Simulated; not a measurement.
## Charge state −1 of N_Si in Si (Fd-3m)

One charge state (−1) of a substitutional impurity in Si (Fd-3m), run in a cell of 72 host atoms with 1 Si taken out and 1 N put in.

Main program and level: unnamed code; plane-wave PAW DFT, PBEsol; relaxation and single points of a defect supercell at fixed charge in a uniform background.

## (1) The starting structure

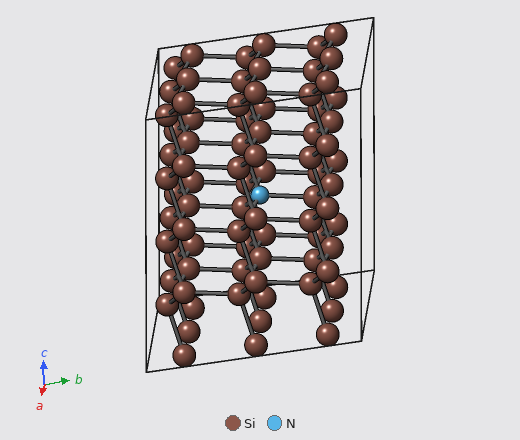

The cell as given, slightly off an axis (silicon brown, nitrogen blue). Some periodic images of atoms are drawn too.

The cell holds 72 atoms: 71 Si and 1 N. Its edges and angles: a = 11.527 Å, b = 11.527 Å, c = 15.369 Å, α = 60.0°, β = 60.0°, γ = 60.0°. It derives from Si (space group Fd-3m). Nearest the centre at fractional (0.583, 0.583, 0.438): N35 at 0.00 Å, Si38 at 2.35 Å, Si60 at 2.35 Å, Si44 at 2.35 Å, Si36 at 2.35 Å, Si59 at 3.84 Å, Si57 at 3.84 Å, Si43 at 3.84 Å. The cell carries charge −1.

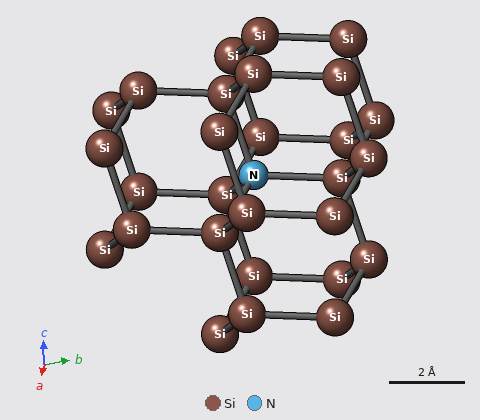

The atoms within 5 Å of the centre.

As a file:

```xyz
72
Lattice="0.0000 8.1506 8.1506 8.1506 0.0000 8.1506 10.8674 10.8674 0.0000" Properties=species:S:1:pos:R:3 pbc="T T T"
Si    4.0753    4.0753    4.0753
Si    2.7169    2.7169    2.7169
Si    6.7922    6.7922    4.0753
Si    5.4337    5.4337    2.7169
Si    9.5090    9.5090    4.0753
Si    8.1506    8.1506    2.7169
Si   12.2259   12.2259    4.0753
Si   10.8674   10.8674    2.7169
Si    6.7922    4.0753    6.7922
Si    5.4337    2.7169    5.4337
Si    9.5090    6.7922    6.7922
Si    8.1506    5.4337    5.4337
Si   12.2259    9.5090    6.7922
Si   10.8674    8.1506    5.4337
Si   14.9427   12.2259    6.7922
Si   13.5843   10.8674    5.4337
Si    9.5090    4.0753    9.5090
Si    8.1506    2.7169    8.1506
Si   12.2259    6.7922    9.5090
Si   10.8674    5.4337    8.1506
Si   14.9427    9.5090    9.5090
Si   13.5843    8.1506    8.1506
Si   17.6596   12.2259    9.5090
Si   16.3012   10.8674    8.1506
Si    4.0753    6.7922    6.7922
Si    2.7169    5.4337    5.4337
Si    6.7922    9.5090    6.7922
Si    5.4337    8.1506    5.4337
Si    9.5090   12.2259    6.7922
Si    8.1506   10.8674    5.4337
Si   12.2259   14.9427    6.7922
Si   10.8674   13.5843    5.4337
Si    6.7922    6.7922    9.5090
Si    5.4337    5.4337    8.1506
N     9.5090    9.5090    9.5090
Si    8.1506    8.1506    8.1506
Si   12.2259   12.2259    9.5090
Si   10.8674   10.8674    8.1506
Si   14.9427   14.9427    9.5090
Si   13.5843   13.5843    8.1506
Si    9.5090    6.7922   12.2259
Si    8.1506    5.4337   10.8674
Si   12.2259    9.5090   12.2259
Si   10.8674    8.1506   10.8674
Si   14.9427   12.2259   12.2259
Si   13.5843   10.8674   10.8674
Si   17.6596   14.9427   12.2259
Si   16.3012   13.5843   10.8674
Si    4.0753    9.5090    9.5090
Si    2.7169    8.1506    8.1506
Si    6.7922   12.2259    9.5090
Si    5.4337   10.8674    8.1506
Si    9.5090   14.9427    9.5090
Si    8.1506   13.5843    8.1506
Si   12.2259   17.6596    9.5090
Si   10.8674   16.3012    8.1506
Si    6.7922    9.5090   12.2259
Si    5.4337    8.1506   10.8674
Si    9.5090   12.2259   12.2259
Si    8.1506   10.8674   10.8674
Si   12.2259   14.9427   12.2259
Si   10.8674   13.5843   10.8674
Si   14.9427   17.6596   12.2259
Si   13.5843   16.3012   10.8674
Si    9.5090    9.5090   14.9427
Si    8.1506    8.1506   13.5843
Si   12.2259   12.2259   14.9427
Si   10.8674   10.8674   13.5843
Si   14.9427   14.9427   14.9427
Si   13.5843   13.5843   13.5843
Si   17.6596   17.6596   14.9427
Si   16.3012   16.3012   13.5843
```

Known beforehand: the electronic dielectric constant, 13.29, and the static one, 13.29, computed on the host (DFPT, PBEsol).

The cell's shortest repeat is 11.5 Å.

## (2) Geometry, PBEsol

Random displacements of about 0.05 Å break the site symmetry at the start, so that the relaxation can reach a distorted minimum if there is one. Forces are taken at one point at (¼, ¼, ¼). The cell holds 1 electron more than the neutral one, with a uniform background that keeps it neutral on the whole.

qm1.relax/input.yaml

```yaml
crystal:
  lattice:
    - [0.0, 2.71686156, 2.71686156]
    - [2.71686156, 0.0, 2.71686156]
    - [2.71686156, 2.71686156, 0.0]
  atoms:
    - { symbol: Si, position: [0.75, 0.75, 0.75] }
    - { symbol: Si, position: [0.5, 0.5, 0.5] }
  supercell: [3, 3, 4]
  defects: [{ substitution: { at: 34, symbol: "N" } }]
total_charge: -1
basis:
  ecutwfc: 420
  xc_grid: 2
hamiltonian:
  xc: pbesol
kpoints:
  mp_grid: { grid: [1, 1, 1], shift: [0.25, 0.25, 0.25] }
scf:
  occupations: { method: fixed }
  max_iter: 60
output:
  forces: true
  charged_corrections: { epsilon: 13.29, static_epsilon: 13.29 }
relax:
  f_tol: 0.02
  max_steps: 80
  random_displacement: { amplitude: 0.05, seed: 9383 }
checkpoint:
  write: "../qm1.relax.run"
  compress: false
  write_wavefunctions: true
  write_every: 100000
```

The run is started by

```bash
> dft run input.yaml --threads 4 --pin off --max-ram 6594MiB --backend cpu --events-out ev --progress --plain --runs-dir out
```

Numbers of over 12 decimals in the logs are rounded to 6 here.

Output:

```text
[... repeated set-up lines and file paths are left out, and long positions are rounded to six places ...]
Engine: dft, aarch64-unknown-linux-gnu
Pseudopotentials: kind: paw
Pseudopotential: Si, paw, valence charge 4, recommended cutoff 420 eV (normal), Si.paw
Pseudopotential: N, paw, valence charge 5, recommended cutoff 420 eV (normal), N.paw
Functional definition: PBEsol
  exchange = pbesol_x
  correlation = pbesol_c
Crystal: 72 atoms, lattice volume = 1443.893 Å³
Basis set: ecut = 420 eV, 28153 PW (Γ), exchange–correlation on 160×160×216 points (8 copies of the dense FFT grid, shifted against one another)
Bands: 217, of which v1, the nominal top of the filled ones, is band 145 counted from 1 (144 counted from 0)
Symmetry: 1 space group operations
k-points: 1
Non-local potential: Si, projectors of the file, l = 0: 2, l = 1: 2, l = 2: 2
Non-local potential: N, projectors of the file, l = 0: 2, l = 1: 2, l = 2: 1
PAW form: soft (Blöchl's): semilocal exchange-correlation on the pseudo side does not see the compensation charge
PAW frozen core: Si, regenerated for the run's functional, and the local potential with it (the file was generated under x = pbe(κ = 0.804, μ = 0.219515), c = pbe(β = 0.066725))
PAW frozen core: N, regenerated for the run's functional, and the local potential with it (the file was generated under x = pbe(κ = 0.804, μ = 0.219515), c = pbe(β = 0.066725))
PAW one-centre angular grid: Si, 110 points (default); XC on 64 Gauss nodes
PAW one-centre angular grid: N, 110 points (default); XC on 64 Gauss nodes
Initial density: superposition of atomic densities (neutral atoms scaled as one to the charged cell's electrons: chi_scale 0, normalization atom), corrected by the library's trained network
Initial wavefunctions: pseudopotential atomic-orbital guess
Functional: x = pbesol(κ = 0.804, μ = 0.123457), c = pbesol(β = 0.046)
SCF iter   1: F=—  HF=-44490.745261 eV  |F-HF|=—  |Δ(HF+E_count)|=         —  Δρ=4.59e-3  dr2=9.05e-1  ethr=1.77e-3  ⟨swp⟩=5.0  Hψ=896  notcnv=0  defer=70
preconditioner: auto → Resta (q_TF=auto, 2.088 Å⁻¹)  ε∞=5.6  [insulator: Δε(μ)=0.440 eV  Ē_g=7.728 eV  n_scr=224 (ndim 8)  ℏωp=16.6 eV  f_vac=0.000  ε∞_Penn≈5.6]
SCF iter   2: F=—  HF=-44490.590516 eV  |F-HF|=—  |Δ(HF+E_count)|=   1.55e-1  Δρ=2.49e-3  dr2=1.71e-1  ethr=3.12e-4  ⟨swp⟩=2.0  Hψ=372  notcnv=0  defer=70
SCF iter   3: F=—  HF=-44490.569333 eV  |F-HF|=—  |Δ(HF+E_count)|=   2.12e-2  Δρ=2.37e-3  dr2=1.20e-1  ethr=5.90e-5  ⟨swp⟩=2.0  Hψ=298  notcnv=0  defer=70
SCF iter   4: F=—  HF=-44490.557079 eV  |F-HF|=—  |Δ(HF+E_count)|=   1.23e-2  Δρ=1.11e-3  dr2=3.36e-2  ethr=4.15e-5  ⟨swp⟩=2.0  Hψ=298  notcnv=0  defer=70
SCF iter   5: F=—  HF=-44490.553848 eV  |F-HF|=—  |Δ(HF+E_count)|=   3.23e-3  Δρ=2.75e-4  dr2=1.84e-3  ethr=1.16e-5  ⟨swp⟩=2.0  Hψ=298  notcnv=0  defer=70
SCF iter   6: F=—  HF=-44490.554310 eV  |F-HF|=—  |Δ(HF+E_count)|=   4.62e-4  Δρ=7.91e-5  dr2=1.83e-4  ethr=6.36e-7  ⟨swp⟩=2.0  Hψ=218  notcnv=0  defer=70
SCF iter   7: F=-44490.554351 eV  HF=-44490.554352 eV  |F-HF|=2.75e-7  |Δ(HF+E_count)|=   4.18e-5  Δρ=1.48e-5  dr2=5.22e-6  ethr=3.45e-9  ⟨swp⟩=3.0  Hψ=707  notcnv=0
SCF 1 converged in 7 iterations: F = -44490.554351 eV  dr2 = 5.22e-6
  greatest PAW one-centre occupation: 0.835 electrons in one spin orbital (limit 2), on the N atom at site 34 (counted from 0), in its partial waves of l = 0
relax step   1: F+E_penalty+E_count = -44490.55435130 eV  Δ(F+E_penalty+E_count) = +0.000e0 eV  max|allowed force component| = 1.849e0 eV/Å  Δτ_max = 0.0000 Å  (7 SCF iters, dr2 threshold 1.00e-5 eV, accepted)
[... the SCF cycles and remarks between the steps are left out from here to the last step ...]
relax step   2: F+E_penalty+E_count = -44493.04782394 eV  Δ(F+E_penalty+E_count) = -2.493e0 eV  max|allowed force component| = 9.683e-1 eV/Å  Δτ_max = 0.1949 Å  (6 SCF iters, dr2 threshold 1.00e-4 eV, accepted)
relax step   3: F+E_penalty+E_count = -44493.77153166 eV  Δ(F+E_penalty+E_count) = -7.237e-1 eV  max|allowed force component| = 1.315e-1 eV/Å  Δτ_max = 0.1989 Å  (6 SCF iters, dr2 threshold 5.86e-5 eV, accepted)
relax step   4: F+E_penalty+E_count = -44493.80989185 eV  Δ(F+E_penalty+E_count) = -3.836e-2 eV  max|allowed force component| = 5.148e-2 eV/Å  Δτ_max = 0.0480 Å  (6 SCF iters, dr2 threshold 1.08e-6 eV, accepted)
relax step   5: F+E_penalty+E_count = -44493.81260147 eV  Δ(F+E_penalty+E_count) = -2.710e-3 eV  max|allowed force component| = 2.857e-2 eV/Å  Δτ_max = 0.0093 Å  (6 SCF iters, accepted)
SCF iter   1: F=—  HF=-44493.812688 eV  |F-HF|=—  |Δ(HF+E_count)|=         —  Δρ=1.66e-4  dr2=2.95e-4  ethr=1.12e-6  ⟨swp⟩=5.0  Hψ=425  notcnv=0  defer=70
SCF iter   2: F=—  HF=-44493.812642 eV  |F-HF|=—  |Δ(HF+E_count)|=   4.56e-5  Δρ=9.10e-5  dr2=8.24e-5  ethr=1.02e-7  ⟨swp⟩=1.0  Hψ=225  notcnv=0  defer=70
SCF iter   3: F=—  HF=-44493.812963 eV  |F-HF|=—  |Δ(HF+E_count)|=   3.20e-4  Δρ=3.19e-5  dr2=1.75e-5  ethr=2.84e-8  ⟨swp⟩=2.0  Hψ=294  notcnv=0  defer=68
SCF iter   4: F=—  HF=-44493.812960 eV  |F-HF|=—  |Δ(HF+E_count)|=   3.08e-6  Δρ=5.83e-6  dr2=6.83e-7  ethr=6.04e-9  ⟨swp⟩=2.0  Hψ=294  notcnv=0  defer=68
SCF iter   5: F=-44493.812960 eV  HF=-44493.812960 eV  |F-HF|=1.11e-9  |Δ(HF+E_count)|=   6.29e-8  Δρ=1.52e-6  dr2=3.65e-8  ethr=3.45e-11  ⟨swp⟩=5.0  Hψ=657  notcnv=0
SCF 6 converged in 5 iterations: F = -44493.812960 eV  dr2 = 3.65e-8
relax step   6: F+E_penalty+E_count = -44493.81295954 eV  Δ(F+E_penalty+E_count) = -3.581e-4 eV  max|allowed force component| = 1.510e-2 eV/Å  Δτ_max = 0.0045 Å  (5 SCF iters, accepted)
NSCF: frozen V_eff on 1 k-points
the band table was solved once a step of the walk had ended and its energy, with any forces and stress, was formed, with the checks that follow a solve (1214 applications of the Hamiltonian). They found nothing against the state; [...]
SCF converged after 5 iterations
Free energy (F): -44493.812960 eV
Harris-Foulkes:  -44493.812960 eV  (|F-HF|=1.11e-9)
Internal energy: -44493.812960 eV  (E = F + TS)
E sigma→0 (E₀):  -44493.812960 eV
Fermi energy:    6.254594 eV
--- Per-component energies (eV) ---
  E_band       = 291.150760
  E_kinetic    = 2987.381620
  E_local      = -2316.737876  (includes V_loc(G=0)·N_el)
  E_nonlocal   = 1888.503183
  E_hartree    = 663.042843
  E_xc         = -3941.924673
  E_vxc        = -3401.576539  (∫ρ·V_xc dr)
  E_paw        = -35545.467230  (= ΣΔE_a)
  E_vpaw       = -192.504283  (= ΣTr[D̂ρ^β])
  E_aug_tail   = 0.000508  (compensation charges beyond the density's cutoff)
  E_ewald      = -8230.880240
  E_core_change = 2.268905  (= ΣΔE_core)
  E_smearing   = -0.000000  (= −TS)
  E_closure    = -0.000000  (closes the sum)
  E_deformation_potential = -12.449762  (in the stress; not in F)
  Σ components = -44493.812960   (vs F -44493.812960, Δ=0.00e0)
--- Forces (eV/Å), atoms counted from 1 ---
  atom   1  Si    -0.00181364    -0.00215464     0.00000082
  atom   2  Si    -0.00009279     0.00022691    -0.00019188
  [... 30 atoms left out ...]
  atom  33  Si     0.00087261     0.00163621     0.00116856
  [... 1 atom left out ...]
  atom  35  N     -0.01084264     0.01510078    -0.00679162
  atom  36  Si    -0.00103447     0.00119534    -0.00005919
  [... 1 atom left out ...]
  atom  38  Si    -0.00372710    -0.00377989     0.00327811
  [... 2 atoms left out ...]
  atom  41  Si    -0.00160800    -0.00035198     0.00103594
  [... 1 atom left out ...]
  atom  43  Si     0.00086987    -0.00146738     0.00058538
  atom  44  Si     0.00764353    -0.00490165     0.00815833
  [... 12 atoms left out ...]
  atom  57  Si    -0.00046604    -0.00250435     0.00097056
  [... 1 atom left out ...]
  atom  59  Si     0.00103631     0.00031637     0.00054964
  atom  60  Si     0.00618461    -0.00651361    -0.00476739
  [... 12 atoms left out ...]
  max |Σ_I F_I| component: 4.39e-5 eV/Å
--- Charged-cell corrections in eV (Makov–Payne, q = -1.000 e, ε = 13.290) ---
  F (periodic)     = -44493.812960  (uncorrected; the corrections below are reported, never added to it)
  E_corr1          = +0.136236  (monopole, q²α_M/2εL)
  F Makov-Payne    = -44493.676724  (F + E_corr1; no measured alignment; for a localised charge, not one spread in a band: unchecked)
  no potential alignment in this run, which stands beside a crystal: run the host's input off dft write-host-input, and read the two finished runs by dft place-levels (neither reads a slab, a wire or a sheet, whose cell leaves a vacuum)
--- Band table (eV) ---
  k-point 0: bands = ["-9.9354", "-5.6782", "-5.0657", "-4.9666", [... 209 left out ...] "10.1377", "10.1405", "10.1559", "10.1746"]
--- Relaxed structure (6 steps of the walk, 6 accepted, 0 SCFs on fresh bases) ---
  F+E_penalty+E_count = -44493.81295954 eV   max|allowed force component| = 1.510e-2 eV/Å
  atoms:
    - { symbol: Si, position: [0.249422, 0.249000, 0.189481] }
    - { symbol: Si, position: [0.167532, 0.167193, 0.123893] }
    [... 30 atoms left out ...]
    - { symbol: Si, position: [0.585594, 0.585306, 0.191528] }
    [... 1 atom left out ...]
    - { symbol: N, position: [0.583933, 0.584257, 0.438259] }
    - { symbol: Si, position: [0.513663, 0.513571, 0.382356] }
    [... 1 atom left out ...]
    - { symbol: Si, position: [0.515180, 0.515030, 0.594055] }
    [... 2 atoms left out ...]
    - { symbol: Si, position: [0.580107, 0.907081, 0.198424] }
    [... 1 atom left out ...]
    - { symbol: Si, position: [0.580143, 0.911035, 0.437485] }
    - { symbol: Si, position: [0.505267, 0.798397, 0.387870] }
    [... 12 atoms left out ...]
    - { symbol: Si, position: [0.907648, 0.579712, 0.198373] }
    [... 1 atom left out ...]
    - { symbol: Si, position: [0.911636, 0.579747, 0.437469] }
    - { symbol: Si, position: [0.799212, 0.504894, 0.387776] }
    [... 12 atoms left out ...]
```

The job ended after 65 s (4 threads of Arm Neoverse V2, shared host; peak memory 2 GiB; 4.1 min of CPU time).

The steps of the relaxation:

```
step  energy less that of the first step (eV)  largest force component (eV/Å)
   1                                   0.0000                          1.8489
   2                                  -2.4935                          0.9683
   3                                  -3.2172                          0.1315
   4                                  -3.2555                          0.0515
   5                                  -3.2582                          0.0286
   6                                  -3.2586                          0.0151
```

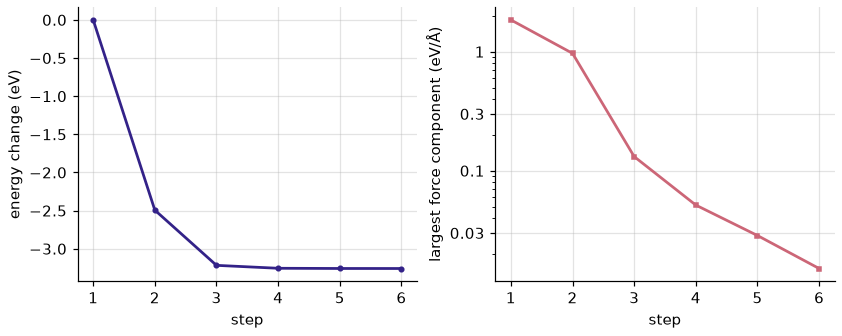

Energy and largest force along the relaxation.

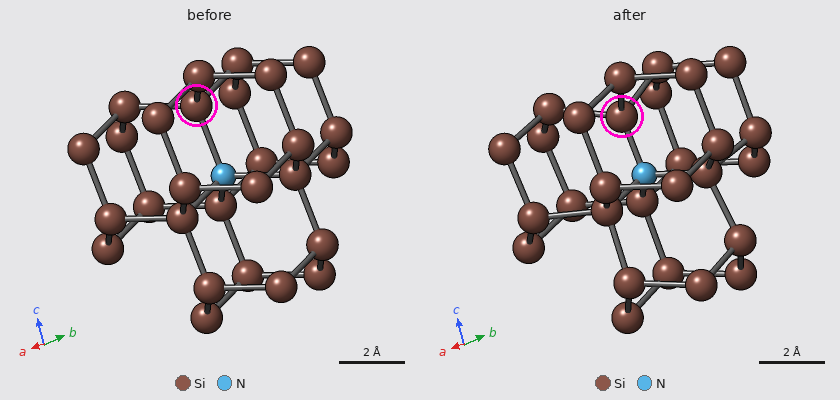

Before and after: the atoms that start within 5 Å of the centre. Si38, which moves most, is ringed if it is among them.

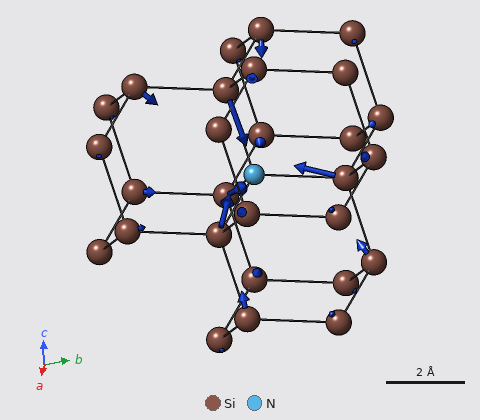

Displacements in the relaxation from the typed sites near the centre, exaggerated, the mean shift taken out; the longest in the cell stands for 0.39 Å.

The atoms that moved most (Å, from the sites as typed, ahead of the random displacement, the mean shift of all atoms taken out):

| atom | dx | dy | dz | length |
| --- | --- | --- | --- | --- |
| Si38 | -0.214 | -0.215 | 0.245 | 0.390 |
| Si36 | 0.190 | 0.189 | 0.220 | 0.347 |
| Si44 | -0.145 | 0.180 | -0.244 | 0.336 |
| Si60 | 0.179 | -0.142 | -0.240 | 0.331 |
| Si29 | -0.002 | -0.098 | 0.115 | 0.151 |
| Si13 | -0.097 | -0.001 | 0.114 | 0.150 |
| Si41 | 0.041 | 0.090 | -0.106 | 0.145 |
| Si57 | 0.089 | 0.042 | -0.105 | 0.143 |

The largest force component ends at 0.0151 eV/Å, within the tolerance of 0.02 eV/Å. The energy fell by 3.26 eV, counted from the randomly displaced start.

Neighbours of N35 at the end:

```csv
atom,distance (Å)
Si38,1.955
Si44,2.017
Si60,2.028
Si36,2.028
Si13,3.690
Si29,3.692
Si41,3.704
Si57,3.709
Si37,3.713
Si43,3.739
Si59,3.746
Si11,3.753
Si27,3.756
```

(Continued in part 2 of 2.)

[Logs are printed without paths, hosts, clocks, repeated set-up lines and the standing remarks that a program may print on its own settings, such as how far it seeks lower states.]

[Hosts, paths, dates, database ids (printed as entryN), source tags and the programs' standing remarks are cut or masked in the printed files.]

[A defect's name tells the site on which it was built; relaxed atoms can leave that site.]

[For some hosts the program warned that the k-mesh of the response run may be too coarse for force constants and the static dielectric constant; such warnings are not shown here.]
